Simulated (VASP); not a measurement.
# How strain moves the gap of TiO2 (Rutile), part 3 of 4

How do the gap and the pressure of TiO2 (Rutile) answer to a change of volume or shape? All runs use PBE. Left out of this account: 1 further run (self-consistent run: a reference on another mesh). The start is a cell from a database of measured crystal structures.

VASP 6.6.1; PBE; plane waves and PAW (Ti_sv, O).

So far, least gap on mesh and path (eV): step 2 (bands, cell as listed) 1.87; step 3 (cell volume +4.0 %) 1.77; step 4 (cell volume +8.0 %) 1.68.

### 5. Bands, sheared, principal strains -1.7, +0.7, +1.0 %

The cell is sheared at fixed volume, which lowers its symmetry.

The input, INCAR:

```
SYSTEM = TiO2
PREC = Accurate
ENCUT = 520
EDIFF = 1E-06
NELM = 100
ISMEAR = -1
SIGMA = 0.05
LREAL = .FALSE.
ALGO = Normal
GGA = PE
NBANDS = 40
LASPH = .TRUE.
LORBIT = 11
LWAVE = .FALSE.
LCHARG = .FALSE.
KPAR = 4
```

The input, POSCAR:

```
TiO2
1.0
    4.6208440000      0.0161580000      0.0427840000
    0.0161580000      4.6149740000     -0.0276090000
    0.0275530000     -0.0177800000      2.9249620000
Ti O
2 4
Direct
    0.0000000000      0.0000000000      0.0000000000
    0.5000000000      0.5000000000      0.5000000000
    0.3049600000      0.3049600000      0.0000000000
    0.1950400000      0.8049600000      0.5000000000
    0.6950400000      0.6950400000      0.0000000000
    0.8049600000      0.1950400000      0.5000000000
```

The input, KPOINTS:

```
Automatic mesh
0
Gamma
5 5 8
0 0 0
```

The input, KPOINTS_OPT:

```
Line mode
16
Line-mode
Reciprocal
  0.50000000   0.00000000   0.00000000 X
  0.00000000   0.00000000   0.00000000 GAMMA

  0.00000000   0.00000000   0.00000000 GAMMA
  0.00000000   0.50000000   0.00000000 Y

  0.50000000   0.50000000   0.00000000 L
  0.00000000   0.00000000   0.00000000 GAMMA

  0.00000000   0.00000000   0.00000000 GAMMA
  0.00000000  -0.50000000   0.50000000 Z

  0.50000000  -0.50000000   0.50000000 N
  0.00000000   0.00000000   0.00000000 GAMMA

  0.00000000   0.00000000   0.00000000 GAMMA
  0.00000000   0.00000000   0.50000000 M

  0.50000000   0.00000000   0.50000000 R
  0.00000000   0.00000000   0.00000000 GAMMA
```

Potentials, in the order of the species: Ti_sv and O (PBE family, release 64).

The run is started by

```
$ mpirun -np 4 vasp_std
```

What it wrote:

```text
[... set-up lines as in an earlier step ...]
 entering main loop
       N       E                     dE             d eps       ncg     rms          rms(c)
DAV:   1     0.624082564174E+03    0.62408E+03   -0.23075E+04  8120   0.142E+03
DAV:   2     0.126547936105E+02   -0.61143E+03   -0.55377E+03  8392   0.443E+02
DAV:   3    -0.661681802180E+02   -0.78823E+02   -0.77207E+02 10520   0.158E+02
DAV:   4    -0.708498206323E+02   -0.46816E+01   -0.46609E+01 11848   0.333E+01
DAV:   5    -0.709873362587E+02   -0.13752E+00   -0.13750E+00  9800   0.458E+00    0.316E+01
DAV:   6    -0.543539725330E+02    0.16633E+02   -0.38889E+01 10640   0.732E+01    0.118E+01
DAV:   7    -0.538957929016E+02    0.45818E+00   -0.73424E+00  9432   0.274E+01    0.971E+00
DAV:   8    -0.537568703661E+02    0.13892E+00   -0.40097E-01  9824   0.460E+00    0.731E+00
DAV:   9    -0.538073802252E+02   -0.50510E-01   -0.64808E-01 11904   0.112E+01    0.398E+00
DAV:  10    -0.536607683542E+02    0.14661E+00   -0.17650E-01 10192   0.418E+00    0.193E+00
DAV:  11    -0.536200435566E+02    0.40725E-01   -0.60879E-02 11744   0.309E+00    0.695E-01
DAV:  12    -0.536187489245E+02    0.12946E-02   -0.84465E-03  9184   0.678E-01    0.494E-01
DAV:  13    -0.536181766122E+02    0.57231E-03   -0.68387E-04  9440   0.197E-01    0.331E-01
DAV:  14    -0.536177071562E+02    0.46946E-03   -0.70607E-04  8904   0.162E-01    0.121E-01
DAV:  15    -0.536175932471E+02    0.11391E-03   -0.27102E-04  9712   0.857E-02    0.553E-02
DAV:  16    -0.536175658505E+02    0.27397E-04   -0.32645E-05 11736   0.531E-02    0.243E-02
DAV:  17    -0.536175578086E+02    0.80419E-05   -0.62962E-06 10720   0.291E-02    0.938E-03
DAV:  18    -0.536175565410E+02    0.12676E-05   -0.29928E-06  8352   0.178E-02    0.824E-04
DAV:  19    -0.536175566945E+02   -0.15353E-06   -0.10364E-06  4952   0.617E-03
   1 F= -.53617557E+02 E0= -.53617557E+02  d E =-.379406E-09
 Start KPOINTS_OPT (optional k-point list driver)
k-point batch [1-101\112]
       N       E                     dE             ncg
DAV:   1     0.506519779961E+04   -0.75128E+05     8080
DAV:   2    -0.524460602036E+05   -0.57511E+05     8424
DAV:   3    -0.596741152235E+05   -0.72281E+04    10672
DAV:   4    -0.601752193567E+05   -0.50110E+03    11728
DAV:   5    -0.601909076797E+05   -0.15688E+02     9656
DAV:   6    -0.601912549381E+05   -0.34726E+00    10776
DAV:   7    -0.601912587802E+05   -0.38420E-02     9736
DAV:   8    -0.601912588600E+05   -0.79801E-04     8760
DAV:   9    -0.601912588610E+05   -0.10309E-05     5776
DAV:  10    -0.601912588612E+05   -0.19099E-06     5976
k-point batch [102-112\112]
       N       E                     dE             ncg
DAV:   1     0.754060042584E+05   -0.64324E+04      880
DAV:   2     0.691869476641E+05   -0.62191E+04      912
DAV:   3     0.683951382055E+05   -0.79181E+03     1136
DAV:   4     0.683353693841E+05   -0.59769E+02     1328
DAV:   5     0.683335858063E+05   -0.17836E+01     1048
DAV:   6     0.683335401242E+05   -0.45682E-01     1184
DAV:   7     0.683335395638E+05   -0.56033E-03     1040
DAV:   8     0.683335395517E+05   -0.12169E-04     1008
DAV:   9     0.683335395516E+05   -0.84910E-07      616
```

The job ended after 2 min (4 MPI ranks of AMD EPYC 7R43, shared host; peak memory 1.5 GiB).

Parts of OUTCAR (step 5):

```text
   k-points           NKPTS =    101   k-points in BZ     NKDIM =    101   number of bands    NBANDS=     40

   ENCUT  =  520.0 eV  38.22 Ry    6.18 a.u.   8.59  8.58  5.44*2*pi/ulx,y,z

   NELECT =      48.0000    total number of electrons

 E-fermi :   5.7331

 k-point     1 :       0.0000    0.0000    0.0000
  band No.  band energies     occupation
    ...
     20       2.9582      2.00000
     21       4.1614      2.00000
     22       4.3607      2.00000
     23       4.3982      2.00000
     24       4.7982      2.00000
     25       6.7020      0.00000
     26       6.9879      0.00000
     27       7.3080      0.00000
     28       7.3897      0.00000
     29       7.3985      0.00000
    ...

  Total        2.1224589      2.1831597      3.7744161     -0.6483355      0.7113069     -1.0883967
  in kB       54.5253226     56.0847066     96.9635998    -16.6555421     18.2732566    -27.9605794
  external PRESSURE =      69.1912097 kB  Pullay stress =       0.0000000 kB

 POSITION                                       TOTAL-FORCE (eV/Angst)
 -----------------------------------------------------------------------------------
      0.00000      0.00000      0.00000         0.000000     -0.000000      0.000000
      2.33228      2.30668      1.47007         0.000000     -0.000000      0.000000
      1.41410      1.41231      0.00463        -0.106018     -0.109153      0.039556
      0.92803      3.70913      1.44860         0.109457     -0.112378     -0.197084
      3.22290      3.21882      0.01055         0.106018      0.109153     -0.039556
      3.73652      0.90422      1.49154        -0.109457      0.112378      0.197084
 -----------------------------------------------------------------------------------
    total drift:                                0.000000      0.000000     -0.000000

  FREE ENERGIE OF THE ION-ELECTRON SYSTEM (eV)
  ---------------------------------------------------
  free  energy   TOTEN  =       -53.6175566945 eV

  energy  without entropy=      -53.6175566941  energy(sigma->0) =      -53.61755669

[... 1 part as in an earlier step ...]

[... 14 further parts left out ...]
```

The path and its labels are those of the sheared lattice, so a letter need not mean the same point as in the unstrained cell.

This step gave:

```yaml
scf_cycles: 19
irreducible_k_points: 101
symmetry_operations: 2
free_energy_toten: -53.6176 eV
fermi_energy: 5.733 eV
pressure: 6.919 GPa
least_gap_on_mesh_and_path: 1.904 eV
least_direct_gap_on_mesh_and_path: 1.904 eV
```

Electronic bands along the path, in eV, zero at the valence-band top; v1 is the highest filled band, c1 the lowest empty one:

```
    point     v4     v3     v2     v1    c1    c2    c3    c4
        X  -1.55  -1.48  -0.72  -0.72  2.58  2.58  3.07  3.10
        Γ  -0.64  -0.44  -0.40   0.00  1.90  2.19  2.51  2.59
        Y  -1.55  -1.48  -0.72  -0.72  2.58  2.58  3.06  3.10
jump to L  -1.24  -1.17  -1.04  -1.02  1.92  1.95  2.60  2.62
        Γ  -0.64  -0.44  -0.40   0.00  1.90  2.19  2.51  2.59
        Z  -2.07  -1.98  -1.04  -0.95  1.94  1.97  3.33  3.38
jump to N  -1.28  -1.20  -0.66  -0.65  2.60  2.66  3.26  3.27
        Γ  -0.64  -0.44  -0.40   0.00  1.90  2.19  2.51  2.59
        M  -2.30  -2.25  -1.44  -1.37  2.97  3.01  3.32  3.37
jump to R  -2.09  -1.97  -1.07  -0.94  1.93  1.98  3.33  3.39
        Γ  -0.64  -0.44  -0.40   0.00  1.90  2.19  2.51  2.59
```

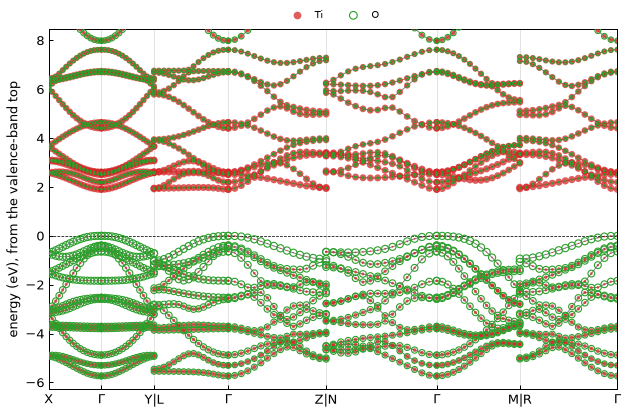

Electronic bands along the path; dots are coloured as in the legend, and their area grows with the weight.

Force by atom:

```
atom  x (eV/Å)  y (eV/Å)  z (eV/Å)   size
 Ti1     0.000     0.000     0.000  0.000
 Ti2     0.000     0.000     0.000  0.000
  O3    -0.106    -0.109     0.040  0.157
  O4     0.109    -0.112    -0.197  0.252
  O5     0.106     0.109    -0.040  0.157
  O6    -0.109     0.112     0.197  0.252
```

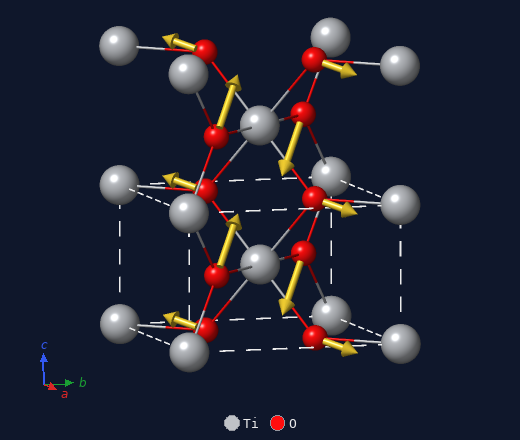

Force as arrows, the longest 0.252 eV/Å. 1×1×2 cells are drawn. Some periodic images of atoms are drawn too.

The gap is 1.90 eV, direct at Γ. That is +0.03 eV from the cell as listed. The pressure is 6.92 GPa, and the symmetry operations fall from 16 to 2.

### 6. Bands, volume times 0.96

The cell is compressed evenly, with fractional positions held.

INCAR is that of step 5.

Edit POSCAR of step 5 so:

```diff
@@ -2,5 +2,5 @@
 1.0
-    4.6208440000      0.0161580000      0.0427840000
-    0.0161580000      4.6149740000     -0.0276090000
-    0.0275530000     -0.0177800000      2.9249620000
+    4.5301356351      0.0000000000      0.0000000000
+    0.0000000000      4.5301356351      0.0000000000
+    0.0000000000      0.0000000000      2.9174302354
 Ti O
```

KPOINTS is that of step 5.

The input, KPOINTS_OPT:

```
Line mode
16
Line-mode
Reciprocal
  0.00000000   0.00000000   0.00000000 GAMMA
  0.00000000   0.50000000   0.00000000 X

  0.00000000   0.50000000   0.00000000 X
  0.50000000   0.50000000   0.00000000 M

  0.50000000   0.50000000   0.00000000 M
  0.00000000   0.00000000   0.00000000 GAMMA

  0.00000000   0.00000000   0.00000000 GAMMA
  0.00000000   0.00000000   0.50000000 Z

  0.00000000   0.00000000   0.50000000 Z
  0.00000000   0.50000000   0.50000000 R

  0.00000000   0.50000000   0.50000000 R
  0.50000000   0.50000000   0.50000000 A

  0.50000000   0.50000000   0.50000000 A
  0.00000000   0.00000000   0.50000000 Z

  0.00000000   0.50000000   0.00000000 X
  0.00000000   0.50000000   0.50000000 R

  0.50000000   0.50000000   0.00000000 M
  0.50000000   0.50000000   0.50000000 A
```

The run is started by

```
$ mpirun -np 4 vasp_std
```

What it wrote:

```text
[... set-up lines as in an earlier step ...]
 entering main loop
       N       E                     dE             d eps       ncg     rms          rms(c)
DAV:   1     0.629360228825E+03    0.62936E+03   -0.23080E+04  2400   0.143E+03
DAV:   2     0.134852124763E+02   -0.61588E+03   -0.55744E+03  2504   0.448E+02
DAV:   3    -0.655690827599E+02   -0.79054E+02   -0.77379E+02  3080   0.159E+02
DAV:   4    -0.704411622409E+02   -0.48721E+01   -0.48483E+01  3464   0.338E+01
DAV:   5    -0.705697513550E+02   -0.12859E+00   -0.12858E+00  2936   0.473E+00    0.330E+01
DAV:   6    -0.539476077164E+02    0.16622E+02   -0.37758E+01  3128   0.744E+01    0.111E+01
DAV:   7    -0.536432740929E+02    0.30433E+00   -0.68599E+00  2792   0.258E+01    0.101E+01
DAV:   8    -0.534849786235E+02    0.15830E+00   -0.35820E-01  2952   0.540E+00    0.652E+00
DAV:   9    -0.535757781064E+02   -0.90799E-01   -0.46495E-01  3592   0.873E+00    0.330E+00
DAV:  10    -0.534904690992E+02    0.85309E-01   -0.11809E-01  2992   0.370E+00    0.198E+00
DAV:  11    -0.534595890258E+02    0.30880E-01   -0.43352E-02  3120   0.296E+00    0.408E-01
DAV:  12    -0.534594709595E+02    0.11807E-03   -0.53143E-03  2824   0.563E-01    0.299E-01
DAV:  13    -0.534591174430E+02    0.35352E-03   -0.53797E-04  2840   0.155E-01    0.878E-02
DAV:  14    -0.534590448818E+02    0.72561E-04   -0.34208E-04  3112   0.852E-02    0.521E-02
DAV:  15    -0.534590353429E+02    0.95389E-05   -0.22005E-05  3144   0.349E-02    0.292E-02
DAV:  16    -0.534590303118E+02    0.50311E-05   -0.75203E-06  2832   0.335E-02    0.846E-03
DAV:  17    -0.534590301162E+02    0.19565E-06   -0.15245E-06  2384   0.111E-02
   1 F= -.53459030E+02 E0= -.53459030E+02  d E =-.163528E-09
 Start KPOINTS_OPT (optional k-point list driver)
k-point batch [1-30\144]
       N       E                     dE             ncg
DAV:   1     0.241838981553E+04   -0.18343E+05     2400
DAV:   2    -0.149420170236E+05   -0.17360E+05     2520
DAV:   3    -0.171261017270E+05   -0.21841E+04     3200
DAV:   4    -0.172722792389E+05   -0.14618E+03     3488
DAV:   5    -0.172763707359E+05   -0.40915E+01     2712
DAV:   6    -0.172764747050E+05   -0.10397E+00     3032
DAV:   7    -0.172764764114E+05   -0.17064E-02     2784
DAV:   8    -0.172764764472E+05   -0.35815E-04     2768
DAV:   9    -0.172764764476E+05   -0.39360E-06     1656
[...]
k-point batch [121-144\144]
       N       E                     dE             ncg
DAV:   1     0.753932467877E+04   -0.37827E+05     1928
DAV:   2    -0.602408375453E+04   -0.13563E+05     1944
DAV:   3    -0.772919709736E+04   -0.17051E+04     2512
DAV:   4    -0.784801771390E+04   -0.11882E+03     2776
DAV:   5    -0.785130185261E+04   -0.32841E+01     2280
DAV:   6    -0.785133790104E+04   -0.36048E-01     2568
DAV:   7    -0.785133856477E+04   -0.66374E-03     2264
DAV:   8    -0.785133857785E+04   -0.13078E-04     2008
DAV:   9    -0.785133857827E+04   -0.41781E-06     1320
```

It took 75 s on 4 MPI ranks; peak memory 0.88 GiB; 4.9 min of CPU time.

Parts of OUTCAR (step 6):

```text
   ENCUT  =  520.0 eV  38.22 Ry    6.18 a.u.   8.42  8.42  5.42*2*pi/ulx,y,z

   NELECT =      48.0000    total number of electrons

 E-fermi :   6.2510

 k-point     1 :       0.0000    0.0000    0.0000
  band No.  band energies     occupation
    ...
     20       3.2763      2.00000
     21       4.5942      2.00000
     22       4.8415      2.00000
     23       4.8415      2.00000
     24       5.2873      2.00000
     25       7.2586      0.00000
     26       7.5976      0.00000
     27       7.8270      0.00000
     28       7.9259      0.00000
     29       7.9259      0.00000
    ...

  Total        6.1737316      6.1737316      7.0601062      0.0000000      0.0000000      0.0000000
  in kB      165.2096603    165.2096603    188.9291295      0.0000000      0.0000000      0.0000000
  external PRESSURE =     173.1161500 kB  Pullay stress =       0.0000000 kB

 POSITION                                       TOTAL-FORCE (eV/Angst)
 -----------------------------------------------------------------------------------
      0.00000      0.00000      0.00000         0.000000      0.000000      0.000000
      2.26507      2.26507      1.45872         0.000000      0.000000      0.000000
      1.38151      1.38151      0.00000        -0.242352     -0.242352     -0.000000
      0.88356      3.64658      1.45872         0.242352     -0.242352      0.000000
      3.14863      3.14863      0.00000         0.242352      0.242352      0.000000
      3.64658      0.88356      1.45872        -0.242352      0.242352      0.000000
 -----------------------------------------------------------------------------------
    total drift:                                0.000000      0.000000     -0.000000

  FREE ENERGIE OF THE ION-ELECTRON SYSTEM (eV)
  ---------------------------------------------------
  free  energy   TOTEN  =       -53.4590301162 eV

  energy  without entropy=      -53.4590301160  energy(sigma->0) =      -53.45903012

[... 5 parts as in an earlier step ...]

[... 11 further parts left out ...]
```

This step gave:

| Item | Value |
| --- | --- |
| SCF cycles | 17 |
| irreducible k-points | 30 |
| symmetry operations | 16 |
| free energy (TOTEN) | -53.4590 eV |
| Fermi energy | 6.251 eV |
| pressure | 17.31 GPa |
| least gap on mesh and path | 1.971 eV |
| least direct gap on mesh and path | 1.971 eV |

The electronic bands at the labelled points (eV, zero at the valence-band top; v1 is the highest filled band, c1 the lowest empty one):

```
    point     v4     v3     v2     v1    c1    c2    c3    c4
        Γ  -0.69  -0.45  -0.45   0.00  1.97  2.31  2.54  2.64
        X  -1.67  -1.67  -0.78  -0.78  2.70  2.70  3.20  3.20
        M  -1.31  -1.31  -1.05  -1.05  2.02  2.02  2.66  2.66
        Γ  -0.69  -0.45  -0.45   0.00  1.97  2.31  2.54  2.64
        Z  -2.52  -2.52  -1.45  -1.45  3.13  3.13  3.36  3.36
        R  -2.13  -2.13  -1.09  -1.09  2.00  2.00  3.39  3.39
        A  -1.35  -1.35  -0.67  -0.67  2.72  2.72  3.40  3.40
        Z  -2.52  -2.52  -1.45  -1.45  3.13  3.13  3.36  3.36
jump to X  -1.67  -1.67  -0.78  -0.78  2.70  2.70  3.20  3.20
        R  -2.13  -2.13  -1.09  -1.09  2.00  2.00  3.39  3.39
jump to M  -1.31  -1.31  -1.05  -1.05  2.02  2.02  2.66  2.66
        A  -1.35  -1.35  -0.67  -0.67  2.72  2.72  3.40  3.40
```

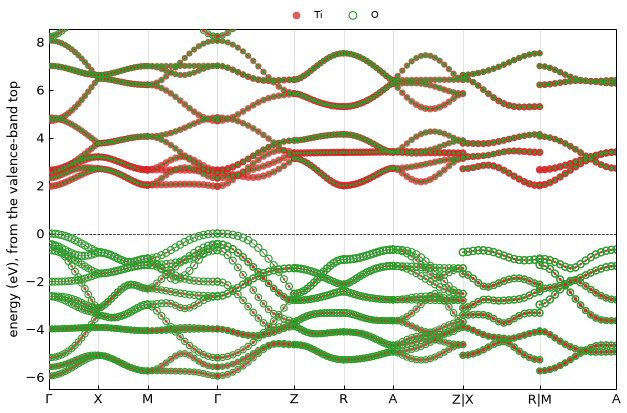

Electronic bands along the path; dots are coloured as in the legend, and their area grows with the weight.

Force by atom:

```
atom  x (eV/Å)  y (eV/Å)  z (eV/Å)   size
 Ti1     0.000     0.000     0.000  0.000
 Ti2     0.000     0.000     0.000  0.000
  O3    -0.242    -0.242     0.000  0.343
  O4     0.242    -0.242     0.000  0.343
  O5     0.242     0.242     0.000  0.343
  O6    -0.242     0.242     0.000  0.343
```

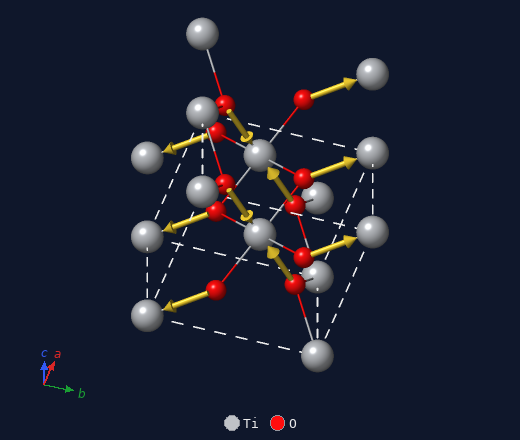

Force as arrows, the longest 0.343 eV/Å. 1×1×2 cells are drawn. Some periodic images of atoms are drawn too.

The gap is 1.97 eV, direct at Γ. That is +0.10 eV from the cell as listed. The pressure is 17.31 GPa.

(Continued in part 4 of 4.)

[Lines on the potential files, build, host, timing and source positions are cut from VASP's logs without a mark.]

[Logs are printed without paths, hosts, clocks, repeated set-up lines and the standing remarks that a program may print on its own settings, such as how far it seeks lower states.]

[Hosts, paths, dates, database ids (printed as entryN), source tags and the programs' standing remarks are cut or masked in the printed files.]

[A measured line is paired with the nearest computed mode of its activity, which favours agreement.]

[In band tables of VASP the shares of atoms and orbitals are scaled to a sum of 1 inside the atoms' spheres.]
